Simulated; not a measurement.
# AlGeH₂ (doublet): PBE, r2SCAN, PBE0, B3LYP, wB97M-V, B2PLYP, PBE-QIDH over vertical spin and charge gaps, cc-pVDZ, part 2 of 3

Gaussian basis; cc-pVDZ, all electrons in the functionals, frozen cores in the correlation of double hybrids and RPA. Earlier steps stand in the parts before.

**13. PBE0, charge 1, triplet**

in.yaml

```yaml
crystal:
  periodic: [false, false, false]
  atoms:
    - {symbol: Ge, position_ang: [0.000000, 0.000000, 0.733436]}
    - {symbol: Al, position_ang: [0.000000, 0.000000, -1.780769]}
    - {symbol: H, position_ang: [0.000000, -1.374627, -2.593847]}
    - {symbol: H, position_ang: [0.000000, 1.374627, -2.593847]}
basis:
  gaussian: {orbitals: cc-pVDZ}
total_charge: 1
magnetization: {spin_polarized: true, initial_magnetization: 2}
hamiltonian: {xc: {name: PBE0}}
output: {orbitals: {seedname: orbitals}}
```

On the command line:

```
$ dft run in.yaml --threads 1 --pin off --events-out ev --progress --plain --max-ram 2816MiB --backend cpu
```

Standard output (excerpt; [...] marks lines left out):

```text
Functional definition: PBE0
  name "PBE0"
  cite "Adamo & Barone, J. Chem. Phys. 110, 6158 (1999) doi:10.1063/1.478522"
  cite "Perdew, Burke & Ernzerhof, Phys. Rev. Lett. 77, 3865 (1996) doi:10.1103/PhysRevLett.77.3865"
  parent pbe
[...]
595 factors; integrals over basis functions are off by at most 1.0e-3 eV
[...]
mean field -63126.31339080 eV, -2319.8492285600 hartree, gradient 1.5e-5 eV, S^2 2.003840; 1 other end points of the search recorded, 0 dependent functions left out
reference -63126.31342070 eV, -2319.8492296586 hartree; 24, 22 occupied and 31, 33 virtual orbitals, 595 factors
Total energy: -63126.31342070 eV, -2319.8492296586 hartree
```

It took 2.5 s on 1 thread of AMD EPYC 7R13, shared host; peak memory 0.35 GiB.

From the report: ⟨S²⟩ of the determinant 2.004 (pure triplet: 2.00).

From charge 0, doublet: +783.2 kJ/mol.

The fields below are evaluated on a grid from the run's orbitals.

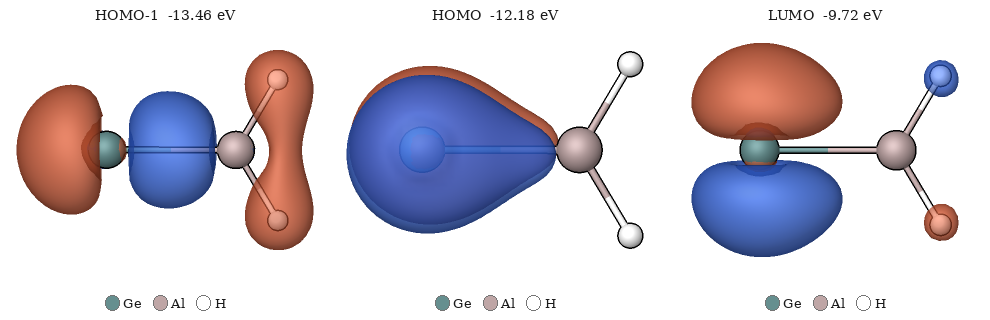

Frontier orbitals at PBE0/cc-pVDZ (alpha spin); each surface holds 70 % of the orbital's density, blue and red mark the sign.

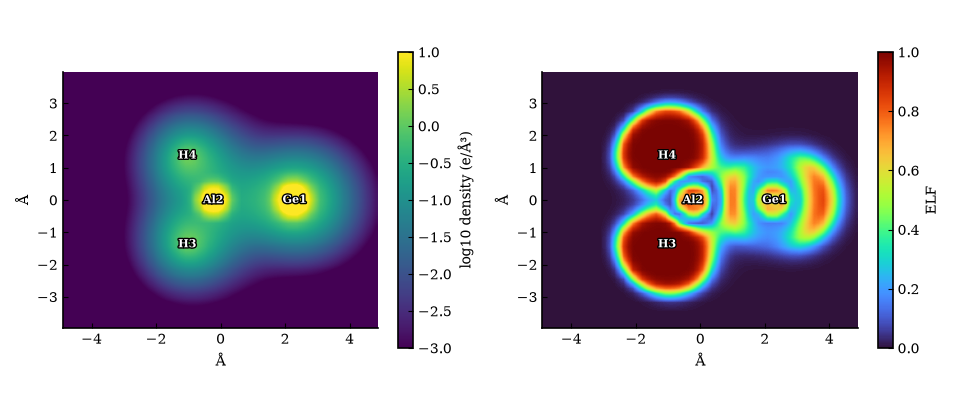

Density (left) and ELF (right) in a plane through or near 4 of the atoms.

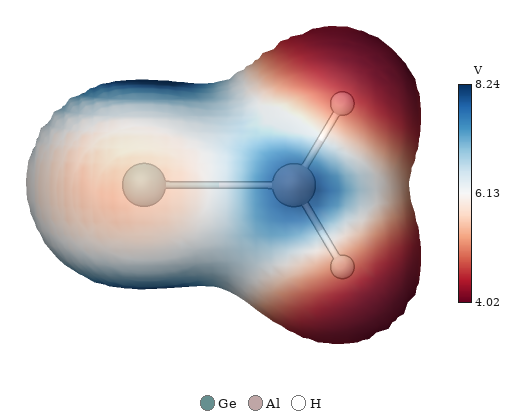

The potential that a unit positive charge feels on the 0.002 e/bohr³ surface, from 4.02 to 8.24 V.

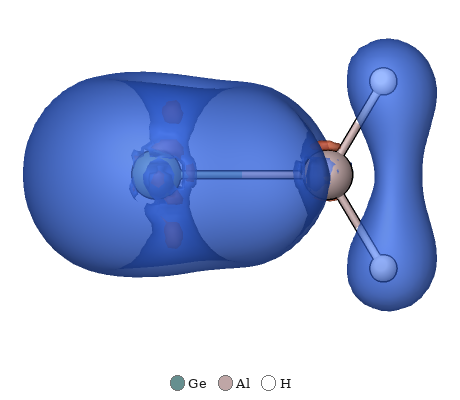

Spin density at ±0.01 e/Å³ (alpha excess blue, beta excess red).

**14. B3LYP, charge 0, doublet**

Changes to in.yaml since step 13:

```diff
@@ -9,5 +9,3 @@
   gaussian: {orbitals: cc-pVDZ}
-total_charge: 1
-magnetization: {spin_polarized: true, initial_magnetization: 2}
-hamiltonian: {xc: {name: PBE0}}
-output: {orbitals: {seedname: orbitals}}
+magnetization: {spin_polarized: true, initial_magnetization: 1}
+hamiltonian: {xc: {name: B3LYP}}
```

The command is unchanged.

Standard output (excerpt; [...] marks lines left out):

```text
Functional definition: B3LYP
  name "B3LYP"
  cite "Stephens, Devlin, Chabalowski & Frisch, J. Phys. Chem. 98, 11623 (1994) doi:10.1021/j100096a001"
  cite "Becke, Phys. Rev. A 38, 3098 (1988) doi:10.1103/PhysRevA.38.3098"
  cite "Lee, Yang & Parr, Phys. Rev. B 37, 785 (1988) doi:10.1103/PhysRevB.37.785"
  cite "Vosko, Wilk & Nusair, Can. J. Phys. 58, 1200 (1980) doi:10.1139/p80-159"
[...]
595 factors; integrals over basis functions are off by at most 1.0e-3 eV
[...]
mean field -63146.72299857 eV, -2320.5992678114 hartree, gradient 6.9e-6 eV, S^2 0.751743; 7 other end points of the search recorded, 0 dependent functions left out
reference -63146.72322162 eV, -2320.5992760082 hartree; 24, 23 occupied and 31, 32 virtual orbitals, 595 factors
Total energy: -63146.72322162 eV, -2320.5992760082 hartree
```

Wall time 6 s (1 thread of AMD EPYC 7R13, shared host); peak memory 0.35 GiB.

From the report: ⟨S²⟩ of the determinant 0.752 (pure doublet: 0.75).

**15. B3LYP, charge 0, quartet**

Changes to in.yaml since step 14:

```diff
@@ -9,3 +9,3 @@
   gaussian: {orbitals: cc-pVDZ}
-magnetization: {spin_polarized: true, initial_magnetization: 1}
+magnetization: {spin_polarized: true, initial_magnetization: 3}
 hamiltonian: {xc: {name: B3LYP}}
```

Same command.

Standard output (excerpt; [...] marks lines left out):

```text
Functional definition: B3LYP
  name "B3LYP"
  cite "Stephens, Devlin, Chabalowski & Frisch, J. Phys. Chem. 98, 11623 (1994) doi:10.1021/j100096a001"
  cite "Becke, Phys. Rev. A 38, 3098 (1988) doi:10.1103/PhysRevA.38.3098"
  cite "Lee, Yang & Parr, Phys. Rev. B 37, 785 (1988) doi:10.1103/PhysRevB.37.785"
  cite "Vosko, Wilk & Nusair, Can. J. Phys. 58, 1200 (1980) doi:10.1139/p80-159"
[...]
595 factors; integrals over basis functions are off by at most 1.0e-3 eV
[...]
mean field -63146.07802025 eV, -2320.5755652954 hartree, gradient 3.8e-5 eV, S^2 3.751232; 0 other end points of the search recorded, 0 dependent functions left out
reference -63146.07824178 eV, -2320.5755734364 hartree; 25, 22 occupied and 30, 33 virtual orbitals, 595 factors
Total energy: -63146.07824178 eV, -2320.5755734364 hartree
```

It took 1.8 s on 1 thread of AMD EPYC 7R13, shared host; peak memory 0.35 GiB.

From the report: ⟨S²⟩ of the determinant 3.751 (pure quartet: 3.75).

From charge 0, doublet: +62.2 kJ/mol.

**16. B3LYP, charge 1, singlet**

Changes to in.yaml since step 15:

```diff
@@ -9,3 +9,4 @@
   gaussian: {orbitals: cc-pVDZ}
-magnetization: {spin_polarized: true, initial_magnetization: 3}
+total_charge: 1
+magnetization: {spin_polarized: true, initial_magnetization: 0}
 hamiltonian: {xc: {name: B3LYP}}
```

Launched as before.

Standard output (excerpt; [...] marks lines left out):

```text
Functional definition: B3LYP
  name "B3LYP"
  cite "Stephens, Devlin, Chabalowski & Frisch, J. Phys. Chem. 98, 11623 (1994) doi:10.1021/j100096a001"
  cite "Becke, Phys. Rev. A 38, 3098 (1988) doi:10.1103/PhysRevA.38.3098"
  cite "Lee, Yang & Parr, Phys. Rev. B 37, 785 (1988) doi:10.1103/PhysRevB.37.785"
  cite "Vosko, Wilk & Nusair, Can. J. Phys. 58, 1200 (1980) doi:10.1139/p80-159"
[...]
595 factors; integrals over basis functions are off by at most 1.0e-3 eV
[...]
mean field -63138.88900692 eV, -2320.3113739281 hartree, gradient 9.0e-6 eV, S^2 0.341039; 6 other end points of the search recorded, 0 dependent functions left out
reference -63138.88923609 eV, -2320.3113823501 hartree; 23, 23 occupied and 32, 32 virtual orbitals, 595 factors
Total energy: -63138.88923609 eV, -2320.3113823501 hartree
```

Wall time 6 s (1 thread of AMD EPYC 7R13, shared host); peak memory 0.35 GiB.

From the report: ⟨S²⟩ of the determinant 0.341 (pure singlet: 0.00).

From charge 0, doublet: +755.9 kJ/mol.

**17. B3LYP, charge 1, triplet**

Changes to in.yaml since step 16:

```diff
@@ -10,3 +10,3 @@
 total_charge: 1
-magnetization: {spin_polarized: true, initial_magnetization: 0}
+magnetization: {spin_polarized: true, initial_magnetization: 2}
 hamiltonian: {xc: {name: B3LYP}}
```

Launched as before.

Standard output (excerpt; [...] marks lines left out):

```text
Functional definition: B3LYP
  name "B3LYP"
  cite "Stephens, Devlin, Chabalowski & Frisch, J. Phys. Chem. 98, 11623 (1994) doi:10.1021/j100096a001"
  cite "Becke, Phys. Rev. A 38, 3098 (1988) doi:10.1103/PhysRevA.38.3098"
  cite "Lee, Yang & Parr, Phys. Rev. B 37, 785 (1988) doi:10.1103/PhysRevB.37.785"
  cite "Vosko, Wilk & Nusair, Can. J. Phys. 58, 1200 (1980) doi:10.1139/p80-159"
[...]
595 factors; integrals over basis functions are off by at most 1.0e-3 eV
[...]
mean field -63138.53804672 eV, -2320.2984763788 hartree, gradient 2.0e-5 eV, S^2 2.002862; 1 other end points of the search recorded, 0 dependent functions left out
reference -63138.53827442 eV, -2320.2984847467 hartree; 24, 22 occupied and 31, 33 virtual orbitals, 595 factors
Total energy: -63138.53827442 eV, -2320.2984847467 hartree
```

It took 2.3 s on 1 thread of AMD EPYC 7R13, shared host; peak memory 0.35 GiB.

From the report: ⟨S²⟩ of the determinant 2.003 (pure triplet: 2.00).

From charge 0, doublet: +789.7 kJ/mol.

**18. wB97M-V, charge 0, doublet**

Changes to in.yaml since step 17:

```diff
@@ -9,4 +9,4 @@
   gaussian: {orbitals: cc-pVDZ}
-total_charge: 1
-magnetization: {spin_polarized: true, initial_magnetization: 2}
-hamiltonian: {xc: {name: B3LYP}}
+magnetization: {spin_polarized: true, initial_magnetization: 1}
+hamiltonian: {xc: {name: wB97M-V}}
+output: {forces: true, orbitals: {seedname: orbitals}}
```

Same command.

Standard output:

```text
Functional definition: wB97M-V
  name "wB97M-V"
  cite "Mardirossian & Head-Gordon, J. Chem. Phys. 144, 214110 (2016) doi:10.1063/1.4952647"
  cite "Becke, J. Chem. Phys. 107, 8554 (1997) doi:10.1063/1.475007"
  cite "Vydrov & Van Voorhis, J. Chem. Phys. 133, 244103 (2010) doi:10.1063/1.3521275"
  # Of w^i u^j: cxij and so on, Table III.
  parameter omega = 0.3/bohr
  parameter cx = 0.15
  parameter cx01 = 1.007
  parameter cx10 = 0.259
  parameter css00 = 0.443
  parameter css04 = -1.437
  parameter css10 = -4.535
  parameter css20 = -3.390
  parameter css43 = 4.278
  parameter cos00 = 1.000
  parameter cos10 = 1.358
  parameter cos20 = 2.924
  parameter cos21 = -8.812
  parameter cos60 = -1.390
  parameter cos61 = 9.142
  parameter b = 6.0
  parameter c = 0.01
  gx(w, u) = 1 - cx + cx01*u + cx10*w
  gss(w, u) = css00 + css04*u^4 + css10*w + css20*w^2 + css43*w^4*u^3
  gos(w, u) = cos00 + cos10*w + (cos20 + cos21*u)*w^2 + (cos60 + cos61*u)*w^6
  exchange = spin_sum(e_x_unif_sr(omega)*gx(b97_w, b97_u_x)) + cx*exact_x_sr(omega) + exact_x_lr(omega)
  correlation = spin_sum(e_c_pw_mod_same_spin*gss(b97_w, b97_u_same))
      + integral(e_c_pw_mod_opposite_spin*gos(b97_w_opposite, b97_u_opposite)) + vv10(b, c)
595 factors; integrals over basis functions are off by at most 1.0e-3 eV
186 factors; integrals over basis functions are off by at most 6.3e-6 eV
mean field evaluation 1: about -63140.3709 eV, gradient 6.9e0 eV
mean field evaluation 2: about -63140.9359 eV, gradient 2.7e0 eV
mean field evaluation 4: about -63141.0117 eV, gradient 2.0e-1 eV
mean field evaluation 8: about -63141.0226 eV, gradient 2.7e-2 eV
mean field evaluation 16: about -63141.0227 eV, gradient 3.8e-5 eV
mean field evaluation 32: about -63140.8984 eV, gradient 1.3e0 eV
mean field -63141.02268409 eV, -2320.3897851179 hartree, gradient 3.1e-6 eV, S^2 0.751888; 3 other end points of the search recorded, 0 dependent functions left out
the calculation of the forces begins
reference -63141.02272617 eV, -2320.3897866644 hartree; 24, 23 occupied and 31, 32 virtual orbitals, 595 factors
Total energy: -63141.02272617 eV, -2320.3897866644 hartree
Atom 0 at     0.000000     0.000000     0.733436 Å, force    -0.000000    -0.000000    -0.051316 eV/Å
Atom 1 at     0.000000     0.000000    -1.780769 Å, force     0.000000     0.000000     0.023553 eV/Å
Atom 2 at     0.000000    -1.374627    -2.593847 Å, force    -0.000000     0.023492     0.013882 eV/Å
Atom 3 at     0.000000     1.374627    -2.593847 Å, force    -0.000000    -0.023492     0.013882 eV/Å
Dipole moment:     0.000000    -0.000000     0.095281 e Å
```

Wall time 12 s (1 thread of AMD EPYC 7R13, shared host); peak memory 0.35 GiB.

From the report: ⟨S²⟩ of the determinant 0.752 (pure doublet: 0.75).

**19. wB97M-V, charge 0, quartet**

Changes to in.yaml since step 18:

```diff
@@ -9,3 +9,3 @@
   gaussian: {orbitals: cc-pVDZ}
-magnetization: {spin_polarized: true, initial_magnetization: 1}
+magnetization: {spin_polarized: true, initial_magnetization: 3}
 hamiltonian: {xc: {name: wB97M-V}}
```

Launched as before.

Standard output:

```text
Functional definition: wB97M-V
  name "wB97M-V"
  cite "Mardirossian & Head-Gordon, J. Chem. Phys. 144, 214110 (2016) doi:10.1063/1.4952647"
  cite "Becke, J. Chem. Phys. 107, 8554 (1997) doi:10.1063/1.475007"
  cite "Vydrov & Van Voorhis, J. Chem. Phys. 133, 244103 (2010) doi:10.1063/1.3521275"
  # Of w^i u^j: cxij and so on, Table III.
  parameter omega = 0.3/bohr
  parameter cx = 0.15
  parameter cx01 = 1.007
  parameter cx10 = 0.259
  parameter css00 = 0.443
  parameter css04 = -1.437
  parameter css10 = -4.535
  parameter css20 = -3.390
  parameter css43 = 4.278
  parameter cos00 = 1.000
  parameter cos10 = 1.358
  parameter cos20 = 2.924
  parameter cos21 = -8.812
  parameter cos60 = -1.390
  parameter cos61 = 9.142
  parameter b = 6.0
  parameter c = 0.01
  gx(w, u) = 1 - cx + cx01*u + cx10*w
  gss(w, u) = css00 + css04*u^4 + css10*w + css20*w^2 + css43*w^4*u^3
  gos(w, u) = cos00 + cos10*w + (cos20 + cos21*u)*w^2 + (cos60 + cos61*u)*w^6
  exchange = spin_sum(e_x_unif_sr(omega)*gx(b97_w, b97_u_x)) + cx*exact_x_sr(omega) + exact_x_lr(omega)
  correlation = spin_sum(e_c_pw_mod_same_spin*gss(b97_w, b97_u_same))
      + integral(e_c_pw_mod_opposite_spin*gos(b97_w_opposite, b97_u_opposite)) + vv10(b, c)
595 factors; integrals over basis functions are off by at most 1.0e-3 eV
186 factors; integrals over basis functions are off by at most 6.3e-6 eV
mean field evaluation 1: about -63139.9768 eV, gradient 5.5e0 eV
mean field evaluation 2: about -63140.3339 eV, gradient 1.5e0 eV
mean field evaluation 4: about -63140.3868 eV, gradient 6.3e-1 eV
mean field evaluation 8: about -63140.3988 eV, gradient 3.4e-2 eV
mean field evaluation 16: about -63140.3988 eV, gradient 1.3e-4 eV
mean field -63140.39883097 eV, -2320.3668589387 hartree, gradient 3.7e-5 eV, S^2 3.752005; 0 other end points of the search recorded, 0 dependent functions left out
the calculation of the forces begins
reference -63140.39887180 eV, -2320.3668604390 hartree; 25, 22 occupied and 30, 33 virtual orbitals, 595 factors
Total energy: -63140.39887180 eV, -2320.3668604390 hartree
Atom 0 at     0.000000     0.000000     0.733436 Å, force     0.000000    -0.000000    -0.385644 eV/Å
Atom 1 at     0.000000     0.000000    -1.780769 Å, force     0.000000     0.000000    -0.170225 eV/Å
Atom 2 at     0.000000    -1.374627    -2.593847 Å, force    -0.000000     0.050158     0.277935 eV/Å
Atom 3 at     0.000000     1.374627    -2.593847 Å, force    -0.000000    -0.050158     0.277935 eV/Å
Dipole moment:     0.000000    -0.000000    -0.101616 e Å
```

Wall time 9 s (1 thread of AMD EPYC 7R13, shared host); peak memory 0.35 GiB.

From the report: ⟨S²⟩ of the determinant 3.752 (pure quartet: 3.75).

From charge 0, doublet: +60.2 kJ/mol.

**20. wB97M-V, charge 1, singlet**

Changes to in.yaml since step 19:

```diff
@@ -9,3 +9,4 @@
   gaussian: {orbitals: cc-pVDZ}
-magnetization: {spin_polarized: true, initial_magnetization: 3}
+total_charge: 1
+magnetization: {spin_polarized: true, initial_magnetization: 0}
 hamiltonian: {xc: {name: wB97M-V}}
```

The command is unchanged.

Standard output:

```text
Functional definition: wB97M-V
  name "wB97M-V"
  cite "Mardirossian & Head-Gordon, J. Chem. Phys. 144, 214110 (2016) doi:10.1063/1.4952647"
  cite "Becke, J. Chem. Phys. 107, 8554 (1997) doi:10.1063/1.475007"
  cite "Vydrov & Van Voorhis, J. Chem. Phys. 133, 244103 (2010) doi:10.1063/1.3521275"
  # Of w^i u^j: cxij and so on, Table III.
  parameter omega = 0.3/bohr
  parameter cx = 0.15
  parameter cx01 = 1.007
  parameter cx10 = 0.259
  parameter css00 = 0.443
  parameter css04 = -1.437
  parameter css10 = -4.535
  parameter css20 = -3.390
  parameter css43 = 4.278
  parameter cos00 = 1.000
  parameter cos10 = 1.358
  parameter cos20 = 2.924
  parameter cos21 = -8.812
  parameter cos60 = -1.390
  parameter cos61 = 9.142
  parameter b = 6.0
  parameter c = 0.01
  gx(w, u) = 1 - cx + cx01*u + cx10*w
  gss(w, u) = css00 + css04*u^4 + css10*w + css20*w^2 + css43*w^4*u^3
  gos(w, u) = cos00 + cos10*w + (cos20 + cos21*u)*w^2 + (cos60 + cos61*u)*w^6
  exchange = spin_sum(e_x_unif_sr(omega)*gx(b97_w, b97_u_x)) + cx*exact_x_sr(omega) + exact_x_lr(omega)
  correlation = spin_sum(e_c_pw_mod_same_spin*gss(b97_w, b97_u_same))
      + integral(e_c_pw_mod_opposite_spin*gos(b97_w_opposite, b97_u_opposite)) + vv10(b, c)
595 factors; integrals over basis functions are off by at most 1.0e-3 eV
186 factors; integrals over basis functions are off by at most 6.3e-6 eV
mean field evaluation 1: about -63132.0673 eV, gradient 9.5e0 eV
mean field evaluation 2: about -63133.1604 eV, gradient 3.0e0 eV
mean field evaluation 4: about -63133.2463 eV, gradient 7.0e-1 eV
mean field evaluation 8: about -63133.2620 eV, gradient 4.7e-2 eV
mean field evaluation 16: about -63133.2621 eV, gradient 5.1e-5 eV
mean field evaluation 32: about -63133.2642 eV, gradient 9.6e-6 eV
mean field -63133.26416802 eV, -2320.1046649114 hartree, gradient 5.1e-7 eV, S^2 0.115264; 6 other end points of the search recorded, 0 dependent functions left out
the calculation of the forces begins
reference -63133.26421349 eV, -2320.1046665822 hartree; 23, 23 occupied and 32, 32 virtual orbitals, 595 factors
Total energy: -63133.26421349 eV, -2320.1046665822 hartree
Atom 0 at     0.000000     0.000000     0.733436 Å, force     0.000000    -0.000000     1.097439 eV/Å
Atom 1 at     0.000000     0.000000    -1.780769 Å, force    -0.000000     0.000000    -2.050567 eV/Å
Atom 2 at     0.000000    -1.374627    -2.593847 Å, force     0.000000     0.071845     0.476564 eV/Å
Atom 3 at     0.000000     1.374627    -2.593847 Å, force     0.000000    -0.071845     0.476564 eV/Å
Dipole moment:    -0.000000    -0.000000     0.096147 e Å
```

Run time: 29 s. Hardware: 1 thread of AMD EPYC 7R13, shared host; peak memory 0.35 GiB.

From the report: ⟨S²⟩ of the determinant 0.115 (pure singlet: 0.00).

From charge 0, doublet: +748.6 kJ/mol.

**21. wB97M-V, charge 1, triplet**

Changes to in.yaml since step 20:

```diff
@@ -10,4 +10,4 @@
 total_charge: 1
-magnetization: {spin_polarized: true, initial_magnetization: 0}
+magnetization: {spin_polarized: true, initial_magnetization: 2}
 hamiltonian: {xc: {name: wB97M-V}}
-output: {forces: true, orbitals: {seedname: orbitals}}
+output: {orbitals: {seedname: orbitals}}
```

Launched as before.

Standard output (excerpt; [...] marks lines left out):

```text
Functional definition: wB97M-V
  name "wB97M-V"
  cite "Mardirossian & Head-Gordon, J. Chem. Phys. 144, 214110 (2016) doi:10.1063/1.4952647"
  cite "Becke, J. Chem. Phys. 107, 8554 (1997) doi:10.1063/1.475007"
  cite "Vydrov & Van Voorhis, J. Chem. Phys. 133, 244103 (2010) doi:10.1063/1.3521275"
  # Of w^i u^j: cxij and so on, Table III.
[...]
  gx(w, u) = 1 - cx + cx01*u + cx10*w
[...]
595 factors; integrals over basis functions are off by at most 1.0e-3 eV
186 factors; integrals over basis functions are off by at most 6.3e-6 eV
[...]
mean field -63132.89250115 eV, -2320.0910064057 hartree, gradient 1.8e-5 eV, S^2 2.003579; 1 other end points of the search recorded, 0 dependent functions left out
reference -63132.89254442 eV, -2320.0910079958 hartree; 24, 22 occupied and 31, 33 virtual orbitals, 595 factors
Total energy: -63132.89254442 eV, -2320.0910079958 hartree
```

Run time: 10 s. Hardware: 1 thread of AMD EPYC 7R13, shared host; peak memory 0.35 GiB.

From the report: ⟨S²⟩ of the determinant 2.004 (pure triplet: 2.00).

From charge 0, doublet: +784.4 kJ/mol.

**22. B2PLYP, charge 0, doublet**

Changes to in.yaml since step 21:

```diff
@@ -9,5 +9,4 @@
   gaussian: {orbitals: cc-pVDZ}
-total_charge: 1
-magnetization: {spin_polarized: true, initial_magnetization: 2}
-hamiltonian: {xc: {name: wB97M-V}}
-output: {orbitals: {seedname: orbitals}}
+magnetization: {spin_polarized: true, initial_magnetization: 1}
+hamiltonian: {xc: {name: B2PLYP}}
+correlation: {electrons: outside_noble_gas}
```

The command is unchanged.

Standard output (excerpt; [...] marks lines left out):

```text
Functional definition: B2PLYP
  name "B2PLYP"
  cite "Grimme, J. Chem. Phys. 124, 034108 (2006) doi:10.1063/1.2148954"
  cite "Becke, Phys. Rev. A 38, 3098 (1988) doi:10.1103/PhysRevA.38.3098"
  cite "Lee, Yang & Parr, Phys. Rev. B 37, 785 (1988) doi:10.1103/PhysRevB.37.785"
[...]
595 factors; integrals over basis functions are off by at most 1.0e-3 eV
[...]
mean field -63128.90703579 eV, -2319.9445432552 hartree, gradient 2.4e-6 eV, S^2 0.766814; 8 other end points of the search recorded, 0 dependent functions left out
19 core orbitals not correlated: weight in the atoms' cores, before any rotation towards them, 1.000 or more for the frozen orbitals, at most 0.000 for the correlated occupied ones
reference -63128.90717736 eV, -2319.9445484578 hartree; 5, 4 occupied and 31, 32 virtual orbitals, 595 factors
second order -4.14979199 eV of doubles, -0.00000000 eV of singles
Total energy: -63130.02762120 eV, -2319.9857240094 hartree
```

Run time: 8 s. Hardware: 1 thread of AMD EPYC 7R13, shared host; peak memory 0.35 GiB.

From the report: ⟨S²⟩ of the determinant 0.767 (pure doublet: 0.75).

**23. B2PLYP, charge 0, quartet**

Changes to in.yaml since step 22:

```diff
@@ -9,3 +9,3 @@
   gaussian: {orbitals: cc-pVDZ}
-magnetization: {spin_polarized: true, initial_magnetization: 1}
+magnetization: {spin_polarized: true, initial_magnetization: 3}
 hamiltonian: {xc: {name: B2PLYP}}
```

Same command.

Standard output (excerpt; [...] marks lines left out):

```text
Functional definition: B2PLYP
  name "B2PLYP"
  cite "Grimme, J. Chem. Phys. 124, 034108 (2006) doi:10.1063/1.2148954"
  cite "Becke, Phys. Rev. A 38, 3098 (1988) doi:10.1103/PhysRevA.38.3098"
  cite "Lee, Yang & Parr, Phys. Rev. B 37, 785 (1988) doi:10.1103/PhysRevB.37.785"
[...]
595 factors; integrals over basis functions are off by at most 1.0e-3 eV
[...]
mean field -63128.43173219 eV, -2319.9270761700 hartree, gradient 1.9e-6 eV, S^2 3.752846; 0 other end points of the search recorded, 0 dependent functions left out
19 core orbitals not correlated: weight in the atoms' cores, before any rotation towards them, 1.000 or more for the frozen orbitals, at most 0.000 for the correlated occupied ones
reference -63128.43187351 eV, -2319.9270813634 hartree; 6, 3 occupied and 30, 33 virtual orbitals, 595 factors
second order -3.90490283 eV of doubles, -0.00000000 eV of singles
Total energy: -63129.48619727 eV, -2319.9658270471 hartree
```

Wall time 1.9 s (1 thread of AMD EPYC 7R13, shared host); peak memory 0.35 GiB.

From the report: ⟨S²⟩ of the determinant 3.753 (pure quartet: 3.75).

From charge 0, doublet: +52.2 kJ/mol.

[end of part 2 of 3]
